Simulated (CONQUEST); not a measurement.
## Converge calculation of BN

The run: converge calculation of BN (P1, 8 atoms in the cell). Method and program: Kohn-Sham DFT of a periodic cell, PBE, PseudoDojo NC PBE, no spin polarisation (CONQUEST 1.3).

The structure derives from an entry of the Crystallography Open Database. It belongs to a series of runs on one base structure; here: grid_cutoff = 20.

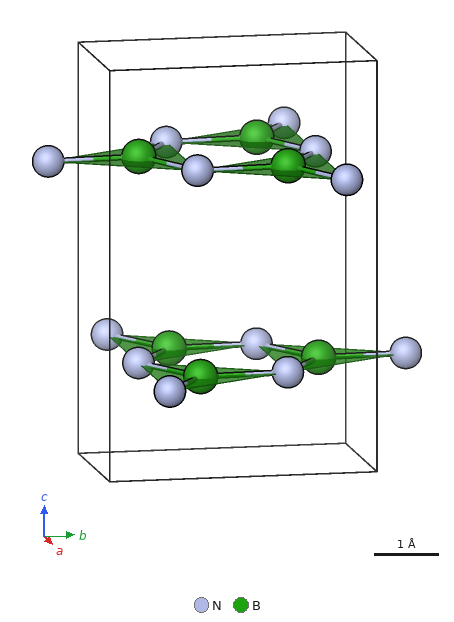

Fig. 1: The structure as given in the input (polyhedral view of the cell of the calculation, seen slightly off an axis; polyhedra are completed across the faces of the cell).

The input:
```
IO.Title BN
IO.Coordinates coords.dat
IO.FractionalAtomicCoords T
IO.Iprint 2
IO.Iprint_init 1
General.NumberOfSpecies 2
General.PseudopotentialType hamann
AtomMove.TypeOfRun static
AtomMove.FullStress T
Grid.GridCutoff 20
DM.SolutionMethod diagon
Diag.MPMesh T
Diag.GammaCentred T
Diag.MPMeshX 8
Diag.MPMeshY 5
Diag.MPMeshZ 3
Diag.kT 0.00183747
minE.SCTolerance 1e-6
SC.MaxIters 100
IO.AtomChargeOutput T
%block ChemicalSpeciesLabel
1 14.010 N
2 10.810 B
%endblock
```

Machine: 1 thread of Intel Xeon (Granite Rapids), 96 GiB of memory available, shared host.

Command:
```bash
OMP_NUM_THREADS=1 Conquest
```

Log:
```
Simulation cell dimensions:     4.7210 a0 x     8.1770 a0 x    12.5397 a0

      Atomic coordinates (a0)
         Atom         X         Y         Z  Species
            1    2.3172    6.7860    9.3827        1
            2    4.6777    2.6975    9.3827        1
            3    2.3561    1.3626    3.1380        1
            4    4.7166    5.4511    3.1380        1
            5    0.0325    2.7754    3.1119        2
            6    2.3930    6.8639    3.1119        2
            7    2.3422    1.3759    9.4329        2
            8    4.7026    5.4644    9.4329        2

         Monkhorst-Pack mesh:   8 x   5 x   3 gamma-centred
        This calculation includes non-local pseudopotentials,
         with a maximum core radius of      6.81425162

    Job title: BN
    Job to be run: static calculation

    Ground state search:
      Support functions represented with PAO basis
      1:1 PAO to SF mapping
      Non-spin-polarised electrons
      Solving for the K matrix using diagonalisation
      Using Fermi-Dirac smearing

    Integration grid size:     12 x   20 x   32

    Integration grid spacing:  0.393 a0 x 0.409 a0 x 0.392 a0

    Number of species:  2
    --------------------------------------------------------
    |   #  mass (au)  Charge (e)  SF Rad (a0)  NSF  Label  |
    --------------------------------------------------------
    |   1     14.010       5.000        6.133   13  N      |
    |   2     10.810       3.000        7.359   13  B      |
    --------------------------------------------------------
          SCF tolerance:                 0.00000100
          SCF iterations:               100

    The functional used will be GGA PBE96

           radial cut-off to be used is taken to be max PAO cut-off radius for this species:    5.483972

           greatest ang. mom. for making density from PAOs:  2

           radial cut-off to be used is taken to be max PAO cut-off radius for this species:    6.814252

           greatest ang. mom. for making density from PAOs:  2
    Minimum blocs/proc is      120. Maximum blocs/proc is      120
    set_atom_dens: In set_atomic_density, electrons :      32.000000000000
 matrix_size & matrix_size_padH =          104         104

    Screened ion int: energy:     -35.275799103913 Ha

    new_SC_potl: Starting.  Tolerance:  0.10000E-05

    PulayMixSC: Starting Pulay mixing, A_up =  0.500 A_dn =  0.500
    PulayMixSC: Spin non-polarised calculation.
          Harris-Foulkes Energy            :       -53.777002011360644 Ha
          (TS=0 as O(N) or entropic contribution is negligible)
          DFT Total Energy                 :       -53.384452405140493 Ha
          Total number of electrons        :        32.000000000000057
    PulayMixSC: Pulay iteration     1 residual:              0.10751E-01
          Harris-Foulkes Energy            :       -53.608663072722877 Ha
          (TS=0 as O(N) or entropic contribution is negligible)
          DFT Total Energy                 :       -53.575877326667339 Ha
          Total number of electrons        :        32.000197071269085
    PulayMixSC: Pulay iteration     2 residual:              0.44368E-02
          Harris-Foulkes Energy            :       -53.594444983790673 Ha
          (TS=0 as O(N) or entropic contribution is negligible)
          DFT Total Energy                 :       -53.592841480788636 Ha
          Total number of electrons        :        32.000212667989651
    PulayMixSC: Pulay iteration     3 residual:              0.16583E-02
          Harris-Foulkes Energy            :       -53.593471340935309 Ha
          (TS=0 as O(N) or entropic contribution is negligible)
          DFT Total Energy                 :       -53.593300117824036 Ha
          Total number of electrons        :        32.000260248897192
    PulayMixSC: Pulay iteration     4 residual:              0.21872E-03
          Harris-Foulkes Energy            :       -53.593434923898400 Ha
          (TS=0 as O(N) or entropic contribution is negligible)
          DFT Total Energy                 :       -53.593329753192606 Ha
          Total number of electrons        :        32.000262045648462
    PulayMixSC: Pulay iteration     5 residual:              0.80327E-04
          Harris-Foulkes Energy            :       -53.593398323489552 Ha
          (TS=0 as O(N) or entropic contribution is negligible)
          DFT Total Energy                 :       -53.593398341165226 Ha
          Total number of electrons        :        32.000262852230819
    PulayMixSC: Pulay iteration     6 residual:              0.63279E-05
          Harris-Foulkes Energy            :       -53.593398345178187 Ha
          (TS=0 as O(N) or entropic contribution is negligible)
          DFT Total Energy                 :       -53.593398345951080 Ha
          Total number of electrons        :        32.000262971525878
    PulayMixSC: Pulay iteration     7 residual:              0.18047E-05
          Harris-Foulkes Energy            :       -53.593398346274569 Ha
          (TS=0 as O(N) or entropic contribution is negligible)
          DFT Total Energy                 :       -53.593398346117823 Ha
          Total number of electrons        :        32.000262972199664
    PulayMixSC: Pulay iteration     8 residual:              0.39164E-06
    PulayMixSC: Reached SCF tolerance of  0.39164E-06 after      8 iterations
      | Number of electrons      =        32.000263
      |* band energy as 2Tr[K.H] =       -17.815288555500992 Ha
      |  screened ion-ion energy =       -35.275799103912547 Ha
      |  Ha correction           =        -2.745212953136965 Ha
      |  XC correction           =         2.242897477131934 Ha
      |* Harris-Foulkes energy   =       -53.593398346274569 Ha
      |* DFT total energy        =       -53.593398346117823 Ha
      |  estimated accuracy      =        -0.000000000156746 Ha

    force: Forces on atoms (Ha/a0)
    force:  Atom   X              Y              Z
    force:     1   0.0172016949   0.0227478168   0.0140485717
    force:     2   0.0172016949   0.0227478168   0.0140485717
    force:     3   0.0160851261   0.0092783858  -0.0047417397
    force:     4   0.0160851261   0.0092783858  -0.0047417397
    force:     5  -0.0153403411  -0.0243335080   0.0039423743
    force:     6  -0.0153403411  -0.0243335080   0.0039423743
    force:     7  -0.0122780365  -0.0178222731  -0.0070165646
    force:     8  -0.0122780365  -0.0178222731  -0.0070165646

    force: Maximum force :        0.02433351(Ha/a0) on atom         5 in y direction
    force: Force Residual:        0.02616597 Ha/a0
    force: Total stress:        -15.35556695     0.29392403     0.01887369 GPa
                             0.29392403   -10.51656814    -0.00352844
                             0.01887369    -0.00352844    -6.51165294
    force: Average pressure:     10.79459601 GPa

    force: Finished force
    get_E_and_F: Change in energy during last step of electronic optimisation: -0.10964E-08

    BIBLIOGRAPHY: Please consider citing the following references in the conquest.bib file

    CONQUEST:         Bowler2002pt, Miyazaki2004, Nakata2020
    Basis:            Bowler2019
    DM:               Bowler:2006xr
    Pseudopotentials: Hamann2013, Bowler2019
    XC functional:    Perdew1996
```

File coords.dat:
```
    4.7209893936     0.0000000000     0.0000000000
    0.0000000000     8.1769934926     0.0000000000
    0.0000000000     0.0000000000    12.5396556452
8
  0.4908260000   0.8298920000   0.7482420000 1 T T T
  0.9908260000   0.3298920000   0.7482420000 1 T T T
  0.4990780000   0.1666400000   0.2502460000 1 T T T
  0.9990780000   0.6666400000   0.2502460000 1 T T T
  0.0068770000   0.3394180000   0.2481610000 2 T T T
  0.5068770000   0.8394180000   0.2481610000 2 T T T
  0.4961150000   0.1682630000   0.7522490000 2 T T T
  0.9961150000   0.6682630000   0.7522490000 2 T T T
```

Summary:

```csv
quantity,value
outcome,converged
space group (tolerance 0.01 Å),P1 (1)
electrons treated,32
free energy,−1458.3507 eV
Fermi energy of the self-consistent step,−4.879 eV
gap on the k-point mesh,4.10 eV
pressure,10.79 GPa
largest force (length of the vector),1.635 eV/Å
wall time,40 s
peak memory,0.22 GiB
```

Remarks:

Settings chosen away from the usual ones: grid_cutoff = 20. The settings depart from the standard set-up of this series, which can bear on the numbers.
